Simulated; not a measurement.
# Run report: NbW, single-point calculation (part 1 of 2)

NbW (Cmmm, 2 atoms in the cell), computed with DFT, r2SCAN, plane waves, PAW, spin-orbit coupling.

The structure derives from a Materials Project entry. Figures and captions count atoms from 1; the log counts them from 0 in places.

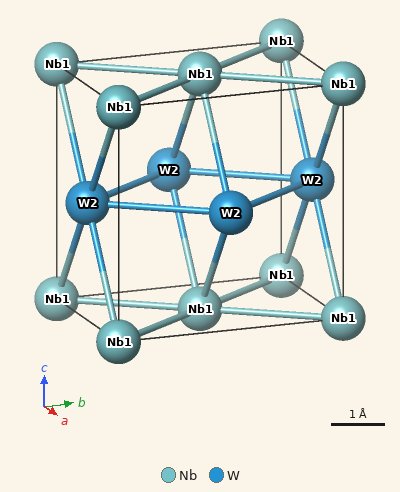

**Figure 1.** The structure as given in the input (ball-and-stick view of the cell 2 times as large as that of the calculation, set on its symmetry axes, seen slightly off an axis; atoms are numbered from 1 in the order of the input). An atom can appear more than once, as a periodic image. Near neighbours in the periodic cell (some may lie outside the picture): Nb has 4 Nb at 2.79 Å and 4 W at 2.81 Å; W has 4 Nb at 2.81 Å and 4 W at 2.79 Å.

### The input
```yaml
crystal:
  lattice:
    - [1.6174294118, -2.2736270867, 0.0]
    - [1.6174294118, 2.2736270867, 0.0]
    - [0.0, 0.0, 4.5984951238]
  atoms:
    - { symbol: Nb, position: [0.0, 0.0, 0.0] }
    - { symbol: W, position: [0.5, 0.5, 0.5] }
basis:
  ecutwfc: 500
  ecutrho_ratio: 4
kpoints:
  mp_grid: { grid: [10, 10, 6], shift: [0.5, 0.5, 0.5] }
hamiltonian:
  xc: r2scan
scf:
  occupations: { method: gaussian, width: 0.05 }
output:
  forces: true
  stress: true
  write_density: true
  write_potential: true
  elf: true
  volumetric_format: npy
magnetization:
  noncollinear: true
  spin_orbit: true
```

Run as:
```bash
dft run input.yaml --threads 4 --pin off --max-ram 9216MiB --backend cpu --events-out ev --progress --plain --runs-dir out
```

### Output
```
Engine: dft, aarch64-unknown-linux-gnu
Pseudopotentials: kind: paw_fr
Pseudopotential: Nb, paw_fr, valence charge 13, recommended cutoff 500 eV (meta_gga), Nb.paw#standard-fr
Pseudopotential: W, paw_fr, valence charge 14, recommended cutoff 500 eV (meta_gga), W.paw#standard-fr
Functional definition: r2SCAN
  parameter k0 = 0.174
  parameter k1 = 0.065
  parameter a1 = 4.9479
  exchange = r2scan_x(k0 = k0, k1 = k1, a1 = a1)
  correlation = r2scan_c
non-collinear run that drives no moment, with spin-orbit: no starting moment large enough to seed its density (crystal.atoms[].spin), no starting occupations that ask for one, no magnetisation constraint and no magnetic field, so the semilocal B_xc is pinned to zero
Crystal: 2 atoms, lattice volume = 33.821 Å³
Basis set: ecut = 500 eV, 865 PW (Γ), exchange–correlation on 96×96×144 points (64 copies of the dense FFT grid, shifted against one another)
Bands: 36, of which v1, the nominal top of the filled ones, is band 27 counted from 1 (26 counted from 0)
Symmetry: 8 space group operations + 8 with time reversal
Magnetic group: BNS 65.482 (UNI 580), of the structure as read, at distance tolerance 3.2e-5 Å
k-points: 90 of 600
Projection manifold: j_resolved (fully-relativistic pseudo-atomic orbitals)
Non-local potential: Nb, projectors of the file, l = 0: 3, l = 1: 4, l = 2: 4, l = 3: 2
Non-local potential: W, projectors of the file, l = 0: 3, l = 1: 4, l = 2: 4, l = 3: 2
PAW form: soft (Blöchl's): semilocal exchange-correlation on the pseudo side does not see the compensation charge
PAW frozen core: Nb, regenerated for the run's functional (the file was generated under x = pbe(κ = 0.804, μ = 0.2195149727645171), c = pbe(β = 0.06672455060314922))
PAW frozen core: W, regenerated for the run's functional (the file was generated under x = pbe(κ = 0.804, μ = 0.2195149727645171), c = pbe(β = 0.06672455060314922))
PAW one-centre angular grid: Nb, 590 points (default); XC on 160 Gauss nodes
PAW one-centre angular grid: W, 590 points (default); XC on 160 Gauss nodes
Initial density: superposition of atomic densities (chi_scale 0.1, normalization cell, long waves kept (reshape's long-wave potential 0.00 eV rms))
Initial wavefunctions: pseudopotential atomic-orbital guess
Functional: x = r2scan, c = r2scan; τ floored in thin density (d = 2e-4 eV/Å³)
SCF iter   1: F=—  HF=-14932.366963 eV  |F-HF|=—  |Δ(HF+E_count)|=         —  Δρ=8.90e-2  dr2=6.47e0  dr2_τ=3.55e-2  dr2_m=0.00e0 (ungated)  ethr=3.10e-3  |M|=0.00e0 ∫|m|=0.00e0 μB  |m|>n=0.0e0 m-floor=0.0e0 τ_xc=0.0e0  β_m=0.30  ⟨swp⟩=6.0  Hψ=7804  notcnv=0  defer=6
preconditioner: auto → none  [metal: Δε(μ)=0.031 eV  Ē_g=5.675 eV  σ=0.050 eV  W_gap=0.33  n_scr=6 (ndim 8)  ℏωp=21.2 eV  f_vac=0.000  D(μ)=1.73/eV (n_scr^D=18)  sad-step TF]
SCF iter   2: F=—  HF=-14931.594140 eV  |F-HF|=—  |Δ(HF+E_count)|=   7.73e-1  Δρ=5.63e-2  dr2=1.90e0  dr2_τ=1.74e-2  dr2_m=0.00e0 (ungated)  ethr=3.10e-3  |M|=0.00e0 ∫|m|=0.00e0 μB  |m|>n=0.0e0 m-floor=0.0e0 τ_xc=0.0e0  β_m=0.49  ⟨swp⟩=2.8  Hψ=3061  notcnv=0  defer=316
SCF iter   3: F=—  HF=-14931.538095 eV  |F-HF|=—  |Δ(HF+E_count)|=   5.60e-2  Δρ=2.96e-2  dr2=9.46e-1  dr2_τ=1.65e-2  dr2_m=0.00e0 (ungated)  ethr=3.10e-3  |M|=0.00e0 ∫|m|=0.00e0 μB  |m|>n=0.0e0 m-floor=0.0e0 τ_xc=0.0e0  β_m=0.42  ⟨swp⟩=2.2  Hψ=2652  notcnv=0  defer=316
SCF iter   4: F=—  HF=-14931.437043 eV  |F-HF|=—  |Δ(HF+E_count)|=   1.01e-1  Δρ=7.61e-3  dr2=1.08e-2  dr2_τ=2.78e-4  dr2_m=0.00e0 (ungated)  ethr=3.10e-3  |M|=0.00e0 ∫|m|=0.00e0 μB  |m|>n=0.0e0 m-floor=0.0e0 τ_xc=0.0e0  β_m=0.64  ⟨swp⟩=2.4  Hψ=2301  notcnv=0  defer=322
SCF iter   5: F=—  HF=-14931.443644 eV  |F-HF|=—  |Δ(HF+E_count)|=   6.60e-3  Δρ=2.43e-3  dr2=4.44e-3  dr2_τ=4.40e-5  dr2_m=0.00e0 (ungated)  ethr=4.01e-5  |M|=0.00e0 ∫|m|=0.00e0 μB  |m|>n=0.0e0 m-floor=0.0e0 τ_xc=0.0e0  β_m=0.55  ⟨swp⟩=2.2  Hψ=3245  notcnv=0  defer=318
SCF iter   6: F=—  HF=-14931.442595 eV  |F-HF|=—  |Δ(HF+E_count)|=   1.05e-3  Δρ=9.34e-4  dr2=2.10e-4  dr2_τ=3.11e-6  dr2_m=0.00e0 (ungated)  ethr=1.64e-5  |M|=0.00e0 ∫|m|=0.00e0 μB  |m|>n=0.0e0 m-floor=0.0e0 τ_xc=0.0e0  β_m=0.78  ⟨swp⟩=2.2  Hψ=1855  notcnv=0  defer=318
SCF iter   7: F=—  HF=-14931.442665 eV  |F-HF|=—  |Δ(HF+E_count)|=   7.00e-5  Δρ=7.73e-5  dr2=7.62e-7  dr2_τ=7.04e-8  dr2_m=0.00e0 (ungated)  ethr=7.77e-7  |M|=0.00e0 ∫|m|=0.00e0 μB  |m|>n=0.0e0 m-floor=0.0e0 τ_xc=0.0e0  β_m=0.84  ⟨swp⟩=2.0  Hψ=2413  notcnv=0  defer=318
SCF iter   8: F=—  HF=-14931.442666 eV  |F-HF|=—  |Δ(HF+E_count)|=   1.27e-6  Δρ=1.71e-5  dr2=9.44e-8  dr2_τ=3.21e-9  dr2_m=0.00e0 (ungated)  ethr=3.70e-10  |M|=0.00e0 ∫|m|=0.00e0 μB  |m|>n=0.0e0 m-floor=0.0e0 τ_xc=0.0e0  β_m=0.78  ⟨swp⟩=15.6  Hψ=12547  notcnv=0
SCF iter   9: F=-14931.442666 eV  HF=-14931.442666 eV  |F-HF|=2.89e-9  |Δ(HF+E_count)|=   1.31e-8  Δρ=2.71e-6  dr2=4.41e-9  dr2_τ=1.03e-10  dr2_m=0.00e0 (ungated)  ethr=3.50e-10  |M|=0.00e0 ∫|m|=0.00e0 μB  |m|>n=0.0e0 m-floor=0.0e0 τ_xc=0.0e0  ⟨swp⟩=5.9  Hψ=9055  notcnv=0
SCF 1 converged in 9 iterations: F = -14931.442666 eV  dr2 = 4.41e-9
  greatest PAW one-centre occupation: 1.000 electrons in one spin orbital (limit 2), on the Nb atom at site 0 (counted from 0), in its partial waves of l = 0
SCF converged after 9 iterations
Magnetization: |M| = 0.0000 μB,  M = (+0.0000, +0.0000, +0.0000) μB
Absolute magnetization: 0.0000 μB (∫|m|)
  site 0: m = (+0.0000, +0.0000, +0.0000) μB, |m| = 0.0000 μB  (R = 1.15 Å)
  site 1: m = (+0.0000, +0.0000, +0.0000) μB, |m| = 0.0000 μB  (R = 1.15 Å)
Free energy (F): -14931.442666 eV
Harris-Foulkes:  -14931.442666 eV  (|F-HF|=2.89e-9)
Internal energy: -14931.441477 eV  (E = F + TS)
E sigma→0 (E₀):  -14931.442072 eV
Entropy (-TS):   -0.001189 eV (-0.594 meV/atom)
Fermi energy:    19.674329 eV
--- Per-component energies (eV) ---
  E_band       = -181.745314
  E_kinetic    = 844.305938
  E_local      = -1302.317903  (includes V_loc(G=0)·N_el)
  E_nonlocal   = 115.997460
  E_hartree    = 434.278369
  E_xc         = -418.391068
  E_vxc        = -496.606630  (∫ρ·V_xc dr)
  E_paw        = -11649.682420  (= ΣΔE_a)
  E_vpaw       = -240.054294  (= ΣTr[D̂ρ^β])
  E_aug_tail   = -0.000044  (compensation charges beyond the density's cutoff)
  E_vtau       = 28.372634  (kinetic-family band-sum trace: ∫τ·v_τ [+ j·A + Jᵃ·Aᵃ] dr)
  E_ewald      = -2954.829244
  E_core_change = -0.802565  (= ΣΔE_core)
  E_smearing   = -0.001189  (= −TS)
  E_closure    = 0.000000  (closes the sum)
  Σ components = -14931.442666   (vs F -14931.442666, Δ=0.00e0)
--- Forces (eV/Å), atoms counted from 1 ---
  atom   1  Nb     0.00000000     0.00000000     0.00000000
  atom   2  W      0.00000000     0.00000000     0.00000000
  max |Σ_I F_I| component: 3.16e-30 eV/Å
--- Stress (GPa, compression-positive) ---
       -2.219658       0.000000       0.000000
        0.000000      -2.312433       0.000000
        0.000000       0.000000      -2.068024
  P = ⅓ Tr σ = -2.2000 GPa (-22.000 kbar)
--- Band table (eV; the first three rows and the last of 90) ---
  k-point 0: bands = ["-55.4325", "-55.4325", "-36.3390", "-36.3390", "-26.0201", "-26.0201", "-16.4512", "-16.4512", "-16.0002", "-16.0002", "-12.7616", "-12.7616", "-10.7938", "-10.7938", "-10.3606", "-10.3606", "11.9674", "11.9674", "15.2400", "15.2400", "17.1858", "17.1858", "19.3997", "19.3997", "19.4996", "19.4996", "19.9686", "19.9686", "20.7053", "20.7053", "22.6319", "22.6319", "22.9148", "22.9148", "23.4397", "23.4397"]
  k-point 1: bands = ["-55.4325", "-55.4325", "-36.3403", "-36.3403", "-26.0178", "-26.0178", "-16.4273", "-16.4273", "-15.9986", "-15.9986", "-12.7829", "-12.7829", "-10.8243", "-10.8243", "-10.3616", "-10.3616", "12.5017", "12.5017", "15.3655", "15.3655", "17.3786", "17.3786", "19.0850", "19.0850", "19.1468", "19.1468", "19.5623", "19.5623", "20.7259", "20.7259", "22.5507", "22.5507", "22.8318", "22.8318", "23.2331", "23.2331"]
  k-point 2: bands = ["-55.4324", "-55.4324", "-36.3415", "-36.3415", "-26.0155", "-26.0155", "-16.4029", "-16.4029", "-15.9972", "-15.9972", "-12.8047", "-12.8047", "-10.8543", "-10.8543", "-10.3627", "-10.3627", "13.2570", "13.2570", "15.3372", "15.3372", "17.6778", "17.6778", "18.5137", "18.5137", "18.6570", "18.6570", "18.8948", "18.8948", "21.8945", "21.8945", "22.3248", "22.3248", "22.9403", "22.9403", "23.0085", "23.0085"]
  k-point 89: bands = ["-55.3338", "-55.3338", "-36.0548", "-36.0548", "-26.2582", "-26.2582", "-16.8449", "-16.8449", "-16.4620", "-16.4620", "-13.3237", "-13.3237", "-11.4428", "-11.4428", "-10.9486", "-10.9486", "15.7615", "15.7615", "16.2448", "16.2448", "16.5789", "16.5789", "17.8034", "17.8034", "19.2235", "19.2235", "20.6984", "20.6984", "21.0801", "21.0801", "21.8552", "21.8552", "25.3967", "25.3967", "26.0600", "26.0600"]
```

### File rho_z.tsv
```
# z_ang	rho[e/angstrom^3]	m_x[e/angstrom^3]	m_y[e/angstrom^3]	m_z[e/angstrom^3]	m_norm[e/angstrom^3]
# format = dft-planar-average/11
# lattice	1.617429412	-2.273627087	0.000000000
# lattice	1.617429412	2.273627087	0.000000000
# lattice	0.000000000	0.000000000	4.598495124
# sites	2
# site	41	0.000000000	0.000000000	0.000000000
# site	74	1.617429412	0.000000000	2.299247562
0.000000	1.349455e0	0.000000e0	0.000000e0	0.000000e0	0.000000e0
0.127736	1.318769e0	0.000000e0	0.000000e0	0.000000e0	0.000000e0
0.255472	1.218229e0	0.000000e0	0.000000e0	0.000000e0	0.000000e0
0.383208	1.042622e0	0.000000e0	0.000000e0	0.000000e0	0.000000e0
0.510944	8.198210e-1	0.000000e0	0.000000e0	0.000000e0	0.000000e0
0.638680	6.044975e-1	0.000000e0	0.000000e0	0.000000e0	0.000000e0
0.766416	4.422495e-1	0.000000e0	0.000000e0	0.000000e0	0.000000e0
0.894152	3.461751e-1	0.000000e0	0.000000e0	0.000000e0	0.000000e0
1.021888	3.035703e-1	0.000000e0	0.000000e0	0.000000e0	0.000000e0
1.149624	2.962314e-1	0.000000e0	0.000000e0	0.000000e0	0.000000e0
1.277360	3.154724e-1	0.000000e0	0.000000e0	0.000000e0	0.000000e0
1.405096	3.700769e-1	0.000000e0	0.000000e0	0.000000e0	0.000000e0
1.532832	4.817517e-1	0.000000e0	0.000000e0	0.000000e0	0.000000e0
1.660568	6.641280e-1	0.000000e0	0.000000e0	0.000000e0	0.000000e0
1.788304	9.000725e-1	0.000000e0	0.000000e0	0.000000e0	0.000000e0
1.916040	1.136319e0	0.000000e0	0.000000e0	0.000000e0	0.000000e0
2.043776	1.312866e0	0.000000e0	0.000000e0	0.000000e0	0.000000e0
2.171512	1.406002e0	0.000000e0	0.000000e0	0.000000e0	0.000000e0
```

Cost: the run behind this (2 atoms in its input) took 17 s of wall time on 4 threads of Arm Neoverse V1, with a peak memory of 0.66 GiB. The host was shared, so the time is rough. The program was a development build.
